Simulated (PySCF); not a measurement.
**Energy and gradient calculation of AlH2S2Br**

- system: AlH2S2Br
- method: B3LYP/6-31G*, RKS (PySCF 2.14.0)

The geometry comes from this level: PBE0-D4/def2-TZVP. Figures and captions count atoms from 1; the log counts them from 0 in places.

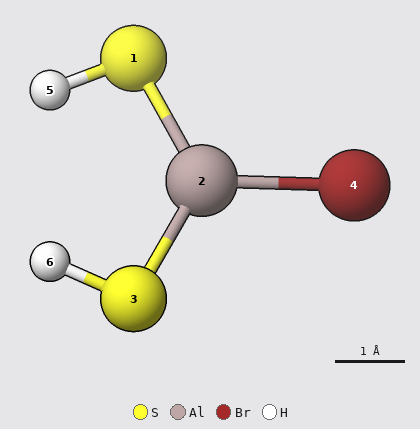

**Figure 1.** The input geometry (ball-and-stick view, seen at a tilt; atoms are numbered from 1 in the order of the input). Sticks mark near contacts. Bond lengths as drawn: Al–Br 2.24 Å, Al–S 2.17 Å and H–S 1.34 Å.

**Input (run.py)**
```python
from pyscf import gto, dft

mol = gto.M(
    atom='''
S     -0.446300     1.321800    -1.353700
Al     0.031500    -0.579100    -0.422600
S      0.439700    -0.861700     1.689800
Br     0.109300    -2.388600    -1.743400
H     -0.374900     2.001800    -0.196100
H      0.282900     0.441800     1.979900
''',
    basis='6-31g*',
    max_memory=1860,
    cart=True,
    verbose=4,
    charge=0,
)

calc0 = dft.RKS(mol)
calc0.xc = 'b3lyp'
calc0.grids.level = 5
calc0.conv_tol = 1e-10
calc0.kernel()
if not calc0.converged:
    calc0 = calc0.newton().run(calc0.mo_coeff, calc0.mo_occ)

energy = calc0.e_tot
print('Final energy', energy)
grad = calc0.nuc_grad_method().kernel()
dip = calc0.dip_moment()
pop, q = calc0.mulliken_pop()
```

Command:
```bash
OMP_NUM_THREADS=1 python run.py
```

**What the program printed**
```
PySCF version 2.14.0

[INPUT] num. atoms = 6
[INPUT] num. electrons = 82
[INPUT] charge = 0
[INPUT] spin (= nelec alpha-beta = 2S) = 0
[INPUT] symmetry False subgroup None
[INPUT] Mole.unit = angstrom
[INPUT] Cartesian GTO integrals (6d 10f)
[INPUT] Symbol           X                Y                Z      unit          X                Y                Z       unit  Magmom
[INPUT]  1 S     -0.446300000000   1.321800000000  -1.353700000000 AA   -0.843384769393   2.497839991450  -2.558122254824 Bohr   0.0
[INPUT]  2 Al     0.031500000000  -0.579100000000  -0.422600000000 AA    0.059526372924  -1.094340398736  -0.798598260241 Bohr   0.0
[INPUT]  3 S      0.439700000000  -0.861700000000   1.689800000000 AA    0.830912576971  -1.628377001538   3.193259205290 Bohr   0.0
[INPUT]  4 Br     0.109300000000  -2.388600000000  -1.743400000000 AA    0.206547065415  -4.513799821136  -3.294548525567 Bohr   0.0
[INPUT]  5 H     -0.374900000000   2.001800000000  -0.196100000000 AA   -0.708458324099   3.782853756154  -0.370575293027 Bohr   0.0
[INPUT]  6 H      0.282900000000   0.441800000000   1.979900000000 AA    0.534603520639   0.834881001833   3.741468754026 Bohr   0.0

nuclear repulsion = 431.935845206006
number of shells = 40
number of NR pGTOs = 264
number of NR cGTOs = 96
basis = 6-31g*
ecp = {}

******** <class 'pyscf.dft.rks.RKS'> ********
method = RKS
initial guess = minao
damping factor = 0
level_shift factor = 0
DIIS = <class 'pyscf.scf.diis.CDIIS'>
diis_start_cycle = 1
diis_space = 8
diis_damp = 0
SCF conv_tol = 1e-10
SCF conv_tol_grad = None
SCF max_cycles = 50
direct_scf = True
direct_scf_tol = 1e-13
XC library pyscf.dft.libxc version 7.0.0
    S. Lehtola, C. Steigemann, M. J.T. Oliveira, and M. A.L. Marques.,  SoftwareX 7, 1–5 (2018)
XC functionals = b3lyp
    P. J. Stephens, F. J. Devlin, C. F. Chabalowski, and M. J. Frisch.,  J. Phys. Chem. 98, 11623 (1994)
radial grids:
    Treutler-Ahlrichs [JCP 102, 346 (1995); DOI:10.1063/1.469408] (M4) radial grids

becke partition: Becke, JCP 88, 2547 (1988); DOI:10.1063/1.454033
pruning grids: <function nwchem_prune>
grids dens level: 5
symmetrized grids: False
atomic radii adjust function: <function treutler_atomic_radii_adjust>
small_rho_cutoff = 0
Set gradient conv threshold to 1e-05
Initial guess from minao.
tot grids = 220960
init E= -3612.98994553026
  HOMO = -0.305621604664218  LUMO = -0.0699088842715501  gap/eV = 6.41407
cycle= 1 E= -3614.0016654311  delta_E= -1.01  |g|= 0.519  |ddm|= 4.75
  HOMO = -0.252414661798468  LUMO = -0.0518552331945503  gap/eV = 5.45750
cycle= 2 E= -3613.98628207982  delta_E= 0.0154  |g|= 0.471  |ddm|= 1.34
  HOMO = -0.285261630545983  LUMO = -0.0396531823471678  gap/eV = 6.68335
cycle= 3 E= -3614.05246740734  delta_E= -0.0662  |g|= 0.105  |ddm|= 0.87
  HOMO = -0.282135840777116  LUMO = -0.0459711113713736  gap/eV = 6.42637
cycle= 4 E= -3614.05565585166  delta_E= -0.00319  |g|= 0.0205  |ddm|= 0.165
  HOMO = -0.281060092162578  LUMO = -0.0440967490479075  gap/eV = 6.44810
cycle= 5 E= -3614.05574711731  delta_E= -9.13e-05  |g|= 0.00537  |ddm|= 0.0333
  HOMO = -0.281675193653162  LUMO = -0.0444618118636935  gap/eV = 6.45490
cycle= 6 E= -3614.05575721355  delta_E= -1.01e-05  |g|= 0.000674  |ddm|= 0.00955
  HOMO = -0.281605750468631  LUMO = -0.0444484492306804  gap/eV = 6.45338
cycle= 7 E= -3614.05575734764  delta_E= -1.34e-07  |g|= 0.00029  |ddm|= 0.00149
  HOMO = -0.281614688525359  LUMO = -0.0444366298350823  gap/eV = 6.45394
cycle= 8 E= -3614.05575736979  delta_E= -2.22e-08  |g|= 3.24e-05  |ddm|= 0.000452
  HOMO = -0.281616924466113  LUMO = -0.0444390755179235  gap/eV = 6.45394
cycle= 9 E= -3614.05575737005  delta_E= -2.56e-10  |g|= 8.07e-06  |ddm|= 5.03e-05
  HOMO = -0.281616393839321  LUMO = -0.0444384973091917  gap/eV = 6.45394
cycle= 10 E= -3614.05575737006  delta_E= -1.64e-11  |g|= 4.82e-07  |ddm|= 1.22e-05
  HOMO = -0.281616549883791  LUMO = -0.0444385897521737  gap/eV = 6.45394
```

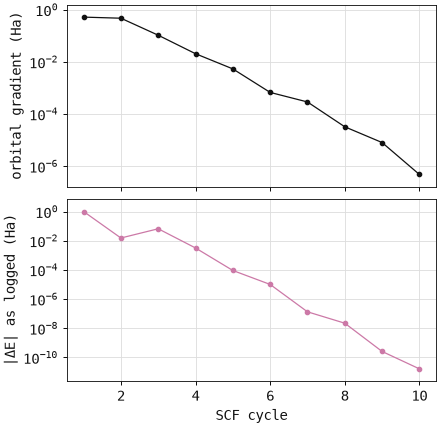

**Figure 2.** Convergence of the self-consistent field: orbital gradient and size of the energy change against the SCF cycle. The residual falls at every step.

```
Extra cycle  E= -3614.05575737007  delta_E= -9.09e-12  |g|= 3.67e-07  |ddm|= 1.35e-06
converged SCF energy = -3614.05575737007
Final energy -3614.0557573700708

******** <class 'pyscf.grad.rks.Gradients'> for <class 'pyscf.dft.rks.RKS'> ********
unit = Eh/Bohr
grid_response = False
--------------- RKS gradients ---------------
         x                y                z
0 S     0.0011943909    -0.0027907340     0.0043036349
1 Al    -0.0001039606     0.0024006021     0.0017459178
2 S    -0.0012020924     0.0031145934    -0.0040228401
3 Br    -0.0002038097     0.0047711879     0.0034888202
4 H     0.0001848915    -0.0038039370    -0.0027209287
5 H     0.0001321187    -0.0036924967    -0.0027837282
----------------------------------------------
Dipole moment(X, Y, Z, Debye): -0.07993,  1.85785,  1.35603
 ** Mulliken pop  **
pop of  0  S 1s           1.99862
pop of  0  S 2s           1.98861
pop of  0  S 3s           1.40859
pop of  0  S 4s           0.50174
pop of  0  S 2px          1.99109
pop of  0  S 2py          1.98871
pop of  0  S 2pz          1.98883
pop of  0  S 3px          1.16066
pop of  0  S 3py          0.95932
pop of  0  S 3pz          0.96588
pop of  0  S 4px          0.66444
pop of  0  S 4py          0.29543
pop of  0  S 4pz          0.30708
pop of  0  S 3dxx        -0.02434
pop of  0  S 3dxy         0.00185
pop of  0  S 3dxz         0.00223
pop of  0  S 3dyy         0.00203
pop of  0  S 3dyz         0.01974
pop of  0  S 3dzz         0.00682
pop of  1 Al 1s           1.99887
pop of  1 Al 2s           1.99063
pop of  1 Al 3s           0.95919
pop of  1 Al 4s           0.03038
pop of  1 Al 2px          1.98699
pop of  1 Al 2py          1.98798
pop of  1 Al 2pz          1.98816
pop of  1 Al 3px          0.27227
pop of  1 Al 3py          0.48844
pop of  1 Al 3pz          0.50434
pop of  1 Al 4px          0.10419
pop of  1 Al 4py          0.03098
pop of  1 Al 4pz          0.03081
pop of  1 Al 3dxx        -0.05525
pop of  1 Al 3dxy         0.03546
pop of  1 Al 3dxz         0.03740
pop of  1 Al 3dyy         0.03141
pop of  1 Al 3dyz         0.06944
pop of  1 Al 3dzz         0.03500
pop of  2  S 1s           1.99862
pop of  2  S 2s           1.98861
pop of  2  S 3s           1.40861
pop of  2  S 4s           0.50175
pop of  2  S 2px          1.99108
pop of  2  S 2py          1.98838
pop of  2  S 2pz          1.98916
pop of  2  S 3px          1.16028
pop of  2  S 3py          0.91737
pop of  2  S 3pz          1.00816
pop of  2  S 4px          0.66412
pop of  2  S 4py          0.24633
pop of  2  S 4pz          0.35652
pop of  2  S 3dxx        -0.02456
pop of  2  S 3dxy         0.00213
pop of  2  S 3dxz         0.00270
pop of  2  S 3dyy         0.02180
pop of  2  S 3dyz         0.00469
pop of  2  S 3dzz         0.00156
pop of  3 Br 1s           1.99821
pop of  3 Br 2s           1.98661
pop of  3 Br 3s           1.93271
pop of  3 Br 4s           1.61196
pop of  3 Br 5s           0.36500
pop of  3 Br 2px          1.99978
pop of  3 Br 2py          1.99974
pop of  3 Br 2pz          1.99976
pop of  3 Br 3px          1.99570
pop of  3 Br 3py          1.99489
pop of  3 Br 3pz          1.99531
pop of  3 Br 4px          1.33240
pop of  3 Br 4py          1.23918
pop of  3 Br 4pz          1.29524
pop of  3 Br 5px          0.56164
pop of  3 Br 5py          0.38365
pop of  3 Br 5pz          0.45957
pop of  3 Br 3dxx         0.94960
pop of  3 Br 3dxy         1.38918
pop of  3 Br 3dxz         1.38951
pop of  3 Br 3dyy         0.94959
pop of  3 Br 3dyz         1.38903
pop of  3 Br 3dzz         0.94958
pop of  3 Br 4dxx         0.39917
pop of  3 Br 4dxy         0.58370
pop of  3 Br 4dxz         0.58354
pop of  3 Br 4dyy         0.39893
pop of  3 Br 4dyz         0.58333
pop of  3 Br 4dzz         0.39911
pop of  3 Br 5dxx        -0.00191
pop of  3 Br 5dxy         0.02949
pop of  3 Br 5dxz         0.02825
pop of  3 Br 5dyy         0.01577
pop of  3 Br 5dyz         0.03504
pop of  3 Br 5dzz         0.00593
pop of  4  H 1s           0.50075
pop of  4  H 2s           0.39451
pop of  5  H 1s           0.50071
pop of  5  H 2s           0.39456
 ** Mulliken atomic charges  **
charge of    0S =     -0.22731
charge of    1Al =      0.47331
charge of    2S =     -0.22730
charge of    3Br =     -0.22817
charge of    4H =      0.10474
charge of    5H =      0.10473
```

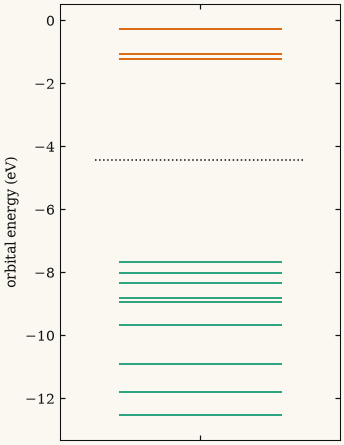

**Figure 3.** Orbital energies near the frontier; the dotted line parts filled from empty levels, and levels within 0.02 eV of each other stand side by side. Highest filled −7.66 eV, lowest empty −1.21 eV, 6.45 eV apart.

**Summary**

```csv
quantity,value
outcome,converged
total energy,−3614.055757 hartree
basis functions,96
largest force,0.304 eV/Å
HOMO,−7.66 eV
LUMO,−1.21 eV
dipole moment,2.30 D
hardware,"1 thread of Intel Xeon @ 2.50GHz (Skylake/Cascade Lake), 189 GiB of memory available, shared host"
wall time,84 s
peak memory,0.94 GiB
```
